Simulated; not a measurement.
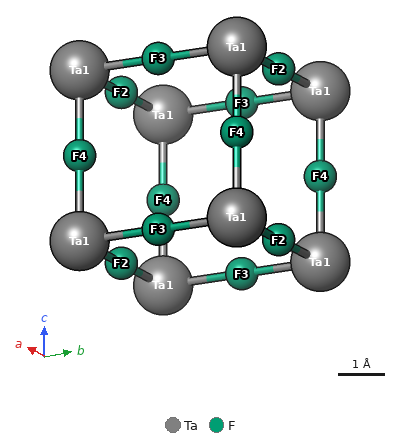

*The structure as given in the input (ball-and-stick view of the cell of the calculation, seen at an oblique angle; atoms are numbered from 1 in the order of the input).*

TaF$_{3}$: single-point calculation

TaF$_{3}$ (4 atoms in the cell), computed with DFT LDA, spin-orbit coupling, plane waves, PAW.

The structure derives from an entry of the Crystallography Open Database. It belongs to a series of runs on one base structure; here: spin-orbit coupling: topological invariants. Figures and captions count atoms from 1; the log counts them from 0 in places.

What the program printed:
```
band count auto-derived: 52 (N_el = 34.0; filled up to band 34; 42 without output.topological_invariants, output.pair_interaction, output.eigenstates.de_dk, output.active_space.bands or, under a hybrid functional, output.transmission)
Engine: dft, aarch64-unknown-linux-gnu
Pseudopotentials: kind: paw_fr
Pseudopotential: Ta, paw_fr, valence charge 13, recommended cutoff 420 eV (normal), Ta.paw#standard-fr
Pseudopotential: F, paw_fr, valence charge 7, recommended cutoff 420 eV (normal), F.paw#standard-fr
Functional definition: SPW92
  exchange = slater_x
  correlation = pw_c
non-collinear run that drives no moment, with spin-orbit: no starting moment large enough to seed its density (crystal.atoms[].spin), no starting occupations that ask for one, no magnetisation constraint and no magnetic field, so the semilocal B_xc is pinned to zero
Crystal: 4 atoms, lattice volume = 59.374 Å³
Basis set: ecut = 420 eV, 1189 PW (Γ)
Bands: 52, of which v1, the nominal top of the filled ones, is band 34 counted from 1 (33 counted from 0)
Symmetry: 48 space group operations + 48 with time reversal
Magnetic group: BNS 221.93 (UNI 1595), of the structure as read, at distance tolerance 3.9e-5 Å
k-points: 20 of 216
Projection manifold: j_resolved (fully-relativistic pseudo-atomic orbitals)
Non-local potential: Ta, projectors of the file, l = 0: 3, l = 1: 4, l = 2: 4, l = 3: 2
Non-local potential: F, projectors of the file, l = 0: 2, l = 1: 4, l = 2: 2
PAW form: soft (Blöchl's): semilocal exchange-correlation on the pseudo side does not see the compensation charge
PAW frozen core: Ta, regenerated for the run's functional, and the local potential with it (the file was generated under x = pbe(κ = 0.804, μ = 0.2195149727645171), c = pbe(β = 0.06672455060314922))
PAW frozen core: F, regenerated for the run's functional, and the local potential with it (the file was generated under x = pbe(κ = 0.804, μ = 0.2195149727645171), c = pbe(β = 0.06672455060314922))
PAW one-centre angular grid: Ta, 590 points (default); XC on 64 Gauss nodes
PAW one-centre angular grid: F, 110 points (default); XC on 64 Gauss nodes
Initial density: superposition of atomic densities (chi_scale 0.1, normalization cell, long waves kept (reshape's long-wave potential 0.01 eV rms))
Initial wavefunctions: pseudopotential atomic-orbital guess
Functional: x = slater, c = lda
SCF iter   1: F=—  HF=-12090.376373 eV  |F-HF|=—  |Δ(HF+E_count)|=         —  Δρ=1.37e-1  dr2=1.22e1  dr2_m=0.00e0 (ungated)  ethr=3.10e-3  |M|=0.00e0 ∫|m|=0.00e0 μB  |m|>n=0.0e0 m-floor=0.0e0 τ_xc=0.0e0  β_m=0.30  ⟨swp⟩=6.5  Hψ=2436  notcnv=0  defer=92
preconditioner: auto → Resta (q_TF=auto, 2.486 Å⁻¹)  ε∞=3.1  [insulator: Δε(μ)=0.163 eV  Ē_g=17.060 eV  σ=0.050 eV  W_gap=0.98  n_scr=18 (ndim 8)  ℏωp=24.6 eV  f_vac=0.178  D(μ)=0.22/eV (n_scr^D=0)  ε∞_Penn≈3.1]
spin=Noncollinear: Resta preconditioning applied to the charge; magnetization (m_x, m_y, m_z) channels mix plain (no charge-response kernel on spin).
SCF iter   2: F=—  HF=-12087.457533 eV  |F-HF|=—  |Δ(HF+E_count)|=    2.92e0  Δρ=4.87e-2  dr2=2.34e0  dr2_m=0.00e0 (ungated)  ethr=3.10e-3  |M|=0.00e0 ∫|m|=0.00e0 μB  |m|>n=0.0e0 m-floor=0.0e0 τ_xc=0.0e0  β_m=0.38  ⟨swp⟩=3.0  Hψ=1023  notcnv=0  defer=228
SCF iter   3: F=—  HF=-12086.695914 eV  |F-HF|=—  |Δ(HF+E_count)|=   7.62e-1  Δρ=1.99e-2  dr2=4.66e-1  dr2_m=0.00e0 (ungated)  ethr=3.10e-3  |M|=0.00e0 ∫|m|=0.00e0 μB  |m|>n=0.0e0 m-floor=0.0e0 τ_xc=0.0e0  β_m=0.56  ⟨swp⟩=3.3  Hψ=883  notcnv=0  defer=224
SCF iter   4: F=—  HF=-12086.515607 eV  |F-HF|=—  |Δ(HF+E_count)|=   1.80e-1  Δρ=4.98e-3  dr2=1.49e-2  dr2_m=0.00e0 (ungated)  ethr=1.37e-3  |M|=0.00e0 ∫|m|=0.00e0 μB  |m|>n=0.0e0 m-floor=0.0e0 τ_xc=0.0e0  β_m=0.74  ⟨swp⟩=3.8  Hψ=1015  notcnv=0  defer=228
SCF iter   5: F=—  HF=-12086.513119 eV  |F-HF|=—  |Δ(HF+E_count)|=   2.49e-3  Δρ=1.66e-3  dr2=4.71e-3  dr2_m=0.00e0 (ungated)  ethr=4.39e-5  |M|=0.00e0 ∫|m|=0.00e0 μB  |m|>n=0.0e0 m-floor=0.0e0 τ_xc=0.0e0  β_m=0.78  ⟨swp⟩=2.1  Hψ=823  notcnv=0  defer=228
SCF iter   6: F=—  HF=-12086.512081 eV  |F-HF|=—  |Δ(HF+E_count)|=   1.04e-3  Δρ=6.55e-4  dr2=6.49e-4  dr2_m=0.00e0 (ungated)  ethr=1.39e-5  |M|=0.00e0 ∫|m|=0.00e0 μB  |m|>n=0.0e0 m-floor=0.0e0 τ_xc=0.0e0  β_m=0.89  ⟨swp⟩=2.5  Hψ=657  notcnv=0  defer=228
SCF iter   7: F=—  HF=-12086.512105 eV  |F-HF|=—  |Δ(HF+E_count)|=   2.36e-5  Δρ=6.55e-5  dr2=3.02e-6  dr2_m=0.00e0 (ungated)  ethr=1.91e-6  |M|=0.00e0 ∫|m|=0.00e0 μB  |m|>n=0.0e0 m-floor=0.0e0 τ_xc=0.0e0  β_m=0.95  ⟨swp⟩=2.3  Hψ=634  notcnv=0  defer=228
SCF iter   8: F=—  HF=-12086.512110 eV  |F-HF|=—  |Δ(HF+E_count)|=   5.49e-6  Δρ=1.72e-5  dr2=3.47e-7  dr2_m=0.00e0 (ungated)  ethr=8.89e-9  |M|=0.00e0 ∫|m|=0.00e0 μB  |m|>n=0.0e0 m-floor=0.0e0 τ_xc=0.0e0  β_m=0.97  ⟨swp⟩=2.2  Hψ=753  notcnv=0  defer=228
SCF iter   9: F=-12086.512111 eV  HF=-12086.512111 eV  |F-HF|=2.97e-9  |Δ(HF+E_count)|=   4.25e-7  Δρ=2.58e-6  dr2=4.34e-9  dr2_m=0.00e0 (ungated)  ethr=2.94e-10  |M|=0.00e0 ∫|m|=0.00e0 μB  |m|>n=0.0e0 m-floor=0.0e0 τ_xc=0.0e0  ⟨swp⟩=11.5  Hψ=2778  notcnv=0
Converged-ψ floor refinement (derivative, response, wavefunction or occupation consumer): ⟨swp⟩=5.1  Hψ=3730  notcnv=0
SCF 1 converged in 9 iterations: F = -12086.512111 eV  dr2 = 4.34e-9
  greatest PAW one-centre occupation: 1.000 electrons in one spin orbital (limit 2), on the Ta atom at site 0 (counted from 0), in its partial waves of l = 0
NSCF: frozen V_eff on 10 k-points
SCF converged after 9 iterations
Magnetization: |M| = 0.0000 μB,  M = (+0.0000, +0.0000, +0.0000) μB
Absolute magnetization: 0.0000 μB (∫|m|)
  site 0: m = (+0.0000, +0.0000, +0.0000) μB, |m| = 0.0000 μB  (R = 0.80 Å)
  site 1: m = (+0.0000, +0.0000, +0.0000) μB, |m| = 0.0000 μB  (R = 0.80 Å)
  site 2: m = (+0.0000, +0.0000, +0.0000) μB, |m| = 0.0000 μB  (R = 0.80 Å)
  site 3: m = (+0.0000, +0.0000, +0.0000) μB, |m| = 0.0000 μB  (R = 0.80 Å)
Free energy (F): -12086.512111 eV
Harris-Foulkes:  -12086.512111 eV  (|F-HF|=2.97e-9)
Internal energy: -12086.509988 eV  (E = F + TS)
E sigma→0 (E₀):  -12086.511049 eV
Entropy (-TS):   -0.002123 eV (-0.531 meV/atom)
Fermi energy:    9.725101 eV
--- Per-component energies (eV) ---
  E_band       = -386.244949
  E_kinetic    = 992.127884
  E_local      = -3354.219720  (includes V_loc(G=0)·N_el)
  E_nonlocal   = 246.942355
  E_hartree    = 1278.235880
  E_xc         = -449.932496
  E_vxc        = -505.889172  (∫ρ·V_xc dr)
  E_paw        = -8732.855836  (= ΣΔE_a)
  E_vpaw       = -321.682415  (= ΣTr[D̂ρ^β])
  E_aug_tail   = 0.005842  (compensation charges beyond the density's cutoff)
  E_ewald      = -2067.422864
  E_core_change = 0.608967  (= ΣΔE_core)
  E_smearing   = -0.002123  (= −TS)
  E_closure    = -0.000000  (closes the sum)
  Σ components = -12086.512111   (vs F -12086.512111, Δ=0.00e0)
--- Forces (eV/Å), atoms counted from 1 ---
  atom   1  Ta     0.00000000    -0.00000000    -0.00000000
  atom   2  F      0.00000000     0.00000000     0.00000000
  atom   3  F     -0.00000000    -0.00000000    -0.00000000
  atom   4  F     -0.00000000    -0.00000000     0.00000000
  max |Σ_I F_I| component: 4.89e-29 eV/Å
--- Stress (GPa, compression-positive) ---
       15.871147       0.000000       0.000000
        0.000000      15.871147      -0.000000
        0.000000       0.000000      15.871147
  P = ⅓ Tr σ = 15.8711 GPa (158.711 kbar)
--- Band table (eV; the first three rows and the last of 20) ---
  k-point 0: bands = ["-60.1847", "-60.1847", "-33.3496", "-33.3496", "-24.8468", "-24.8468", "-24.8468", "-24.8468", "-18.8994", "-18.8994", "-18.5774", "-18.5774", "-18.5774", "-18.5774", "-0.9063", "-0.9063", "-0.1668", "-0.1668", "-0.1668", "-0.1668", "0.4964", "0.4964", "0.5488", "0.5488", "0.5488", "0.5488", "0.5783", "0.5783", "0.6723", "0.6723", "0.6723", "0.6723", "8.3203", "8.3203", "8.3203", "8.3203", "8.7318", "8.7318", "9.0455", "9.0455", "12.3959", "12.3959", "12.3959", "12.3959", "18.0399", "18.0399", "18.0399", "18.0399", "18.5294", "18.5294", "18.6845", "18.6845"]
  k-point 1: bands = ["-60.1843", "-60.1843", "-33.3583", "-33.3583", "-24.9617", "-24.9617", "-24.8445", "-24.8445", "-18.8268", "-18.8268", "-18.5756", "-18.5756", "-18.3151", "-18.3151", "-1.1467", "-1.1467", "-0.4186", "-0.4186", "-0.1715", "-0.1715", "0.2241", "0.2241", "0.3640", "0.3640", "0.4199", "0.4199", "0.5258", "0.5258", "0.5508", "0.5508", "0.6542", "0.6542", "8.4151", "8.4151", "8.7278", "8.7278", "9.0659", "9.0659", "9.4572", "9.4572", "12.4317", "12.4317", "13.0639", "13.0639", "16.4175", "16.4175", "18.2671", "18.2671", "18.5779", "18.5779", "18.9067", "18.9067"]
  k-point 2: bands = ["-60.1836", "-60.1836", "-33.3760", "-33.3760", "-25.1679", "-25.1679", "-24.8401", "-24.8401", "-18.7906", "-18.7906", "-18.5719", "-18.5719", "-17.6689", "-17.6689", "-2.2883", "-2.2883", "-0.5442", "-0.5442", "-0.2007", "-0.2007", "-0.0749", "-0.0749", "0.0131", "0.0131", "0.1484", "0.1484", "0.4518", "0.4518", "0.5515", "0.5515", "0.6528", "0.6528", "8.4952", "8.4952", "9.5443", "9.5443", "9.8457", "9.8457", "10.4832", "10.4832", "12.5006", "12.5006", "13.2518", "13.2518", "15.6569", "15.6569", "18.7762", "18.7762", "19.3012", "19.3012", "19.4194", "19.4194"]
  k-point 19: bands = ["-60.1802", "-60.1802", "-33.4525", "-33.4525", "-25.4366", "-25.4366", "-25.4366", "-25.4366", "-17.9214", "-17.9214", "-17.0138", "-17.0138", "-17.0138", "-17.0138", "-2.9158", "-2.9158", "-2.9158", "-2.9158", "-2.8783", "-2.8783", "-1.6134", "-1.6134", "-1.6134", "-1.6134", "-1.5628", "-1.5628", "1.2090", "1.2090", "1.2421", "1.2421", "1.2421", "1.2421", "11.3893", "11.3893", "11.3893", "11.3893", "11.8224", "11.8224", "13.1003", "13.1003", "16.6392", "16.6392", "17.1733", "17.1733", "17.1733", "17.1733", "17.4819", "17.4819", "17.4819", "17.4819", "17.7874", "17.7874"]
--- Löwdin populations: 4 sites ---
  site symbol       q [e]
     0     Ta     11.8264
     1      F      7.3565
     2      F      7.3565
     3      F      7.3565
  spilling = 0.003065 (of n_electrons = 34.000000)
--- Topological invariants of the lowest 34 bands, as many as the electrons (of this functional, at the state reached) ---
  no Z2 indices: the filled and the empty bands touch
  bands 34 and 35 are not found separated in these cells of the mesh, within one of each symmetry-equivalent set of those that the search began with, neighbours on one line: 2
    smallest gap kept 0 eV, known to 3.0e-4 eV, at k = (0.0000, 0.0000, 0.0000) in reciprocal vectors, cells: 1
    smallest gap kept 0 eV, known to 3.0e-4 eV, at k = (0.5000, 0.5000, 0.5000) in reciprocal vectors, cells: 1
  smallest direct gap kept (no minimum is searched for): 0 eV, known to 3.0e-4 eV, at k = (0.0000, 0.0000, 0.0000) in reciprocal vectors
  plane       ν
  k1 = 0      –   in a cell that reaches it, or an image of one, bands 34 and 35 touch: smallest gap kept 0 eV, known to 3.0e-4 eV, at k = (0.0000, 0.0000, 0.0000) in reciprocal vectors
  k1 = 1/2    –   in a cell that reaches it, or an image of one, bands 34 and 35 touch: smallest gap kept 0 eV, known to 3.0e-4 eV, at k = (0.5000, 0.5000, 0.5000) in reciprocal vectors
  k2 = 0      –   in a cell that reaches it, or an image of one, bands 34 and 35 touch: smallest gap kept 0 eV, known to 3.0e-4 eV, at k = (0.0000, 0.0000, 0.0000) in reciprocal vectors
  k2 = 1/2    –   in a cell that reaches it, or an image of one, bands 34 and 35 touch: smallest gap kept 0 eV, known to 3.0e-4 eV, at k = (0.5000, 0.5000, 0.5000) in reciprocal vectors
  k3 = 0      –   in a cell that reaches it, or an image of one, bands 34 and 35 touch: smallest gap kept 0 eV, known to 3.0e-4 eV, at k = (0.0000, 0.0000, 0.0000) in reciprocal vectors
  k3 = 1/2    –   in a cell that reaches it, or an image of one, bands 34 and 35 touch: smallest gap kept 0 eV, known to 3.0e-4 eV, at k = (0.5000, 0.5000, 0.5000) in reciprocal vectors
```

File populations.tsv:
```
# site	symbol	l	j	q
# orbitals = lowdin
# n_electrons = 34.000000
# spilling = 0.003065
0	Ta	0_5S	0.5	1.984738
0	Ta	0_6S	0.5	0.397838
0	Ta	1_5P	0.5	1.996794
0	Ta	1_5P	1.5	3.991304
0	Ta	2_5D	1.5	1.613979
0	Ta	2_5D	2.5	1.841736
1	F	0_2S	0.5	1.827312
1	F	1_2P	0.5	1.847294
1	F	1_2P	1.5	3.681861
2	F	0_2S	0.5	1.827312
2	F	1_2P	0.5	1.847294
2	F	1_2P	1.5	3.681861
3	F	0_2S	0.5	1.827312
3	F	1_2P	0.5	1.847294
3	F	1_2P	1.5	3.681861
```

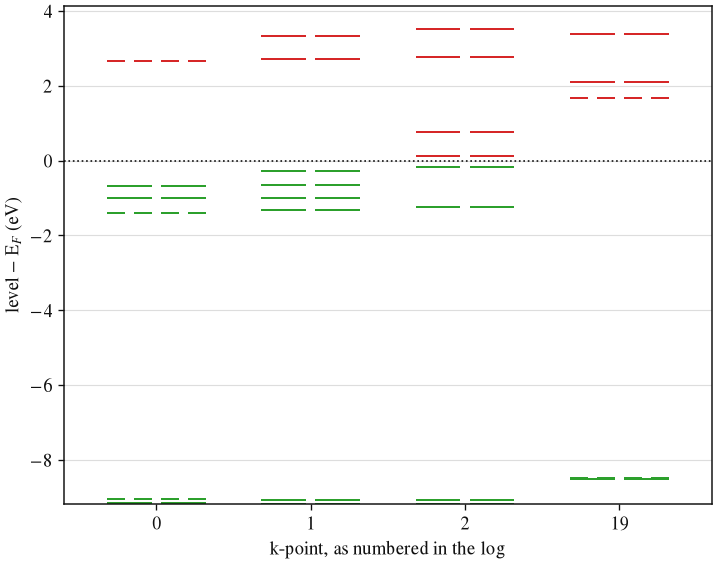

*Kohn–Sham levels near the Fermi level (dotted) at the few k-points that the log prints; levels within 0.02 eV of each other stand side by side.*

The system is metallic on the full mesh.

The run was set up as follows.

Input:
```yaml
crystal:
  lattice:
    - [3.9012005946, 0.0, 0.0]
    - [0.0, 3.9012005946, 0.0]
    - [0.0, 0.0, 3.9012005946]
  atoms:
    - { symbol: Ta, position: [0.0, 0.0, 0.0] }
    - { symbol: F, position: [0.5, 0.0, 0.0] }
    - { symbol: F, position: [0.0, 0.5, 0.0] }
    - { symbol: F, position: [0.0, 0.0, 0.5] }
basis:
  ecutwfc: 420
  ecutrho_ratio: 4
kpoints:
  mp_grid: { grid: [6, 6, 6] }
hamiltonian:
  xc: lda
scf:
  occupations: { method: gaussian, width: 0.05 }
output:
  forces: true
  stress: true
  eigenvalues: true
  populations: true
  topological_invariants: true
magnetization:
  noncollinear: true
  spin_orbit: true
```

Launched with:
```bash
dft run input.yaml --threads 4 --pin off --max-ram 9216MiB --backend cpu --events-out ev --progress --plain --runs-dir out
```

Key numbers:

```json
{"quantity": "outcome", "value": "converged"}
{"quantity": "space group (tolerance 0.01 Å)", "value": "Pm-3m (221)"}
{"quantity": "electrons treated", "value": "34"}
{"quantity": "free energy", "value": "−12086.5121 eV"}
{"quantity": "Fermi energy", "value": "9.725 eV"}
{"quantity": "gap on the k-point mesh", "value": "none (metallic)"}
{"quantity": "net moment of the cell", "value": "0.00 μB"}
{"quantity": "integrated absolute moment", "value": "0.00 μB"}
{"quantity": "pressure", "value": "15.87 GPa"}
{"quantity": "largest force (length of the vector)", "value": "under 0.001 eV/Å"}
{"quantity": "hardware", "value": "4 threads of Arm Neoverse V1, 24 GiB of memory available, shared host"}
{"quantity": "wall time", "value": "29 s (CPU time 1.8 min)"}
{"quantity": "peak memory", "value": "0.71 GiB"}
```

Remarks:

The cell is under a pressure of 15.9 GPa at this level, so it is not at its equilibrium volume.
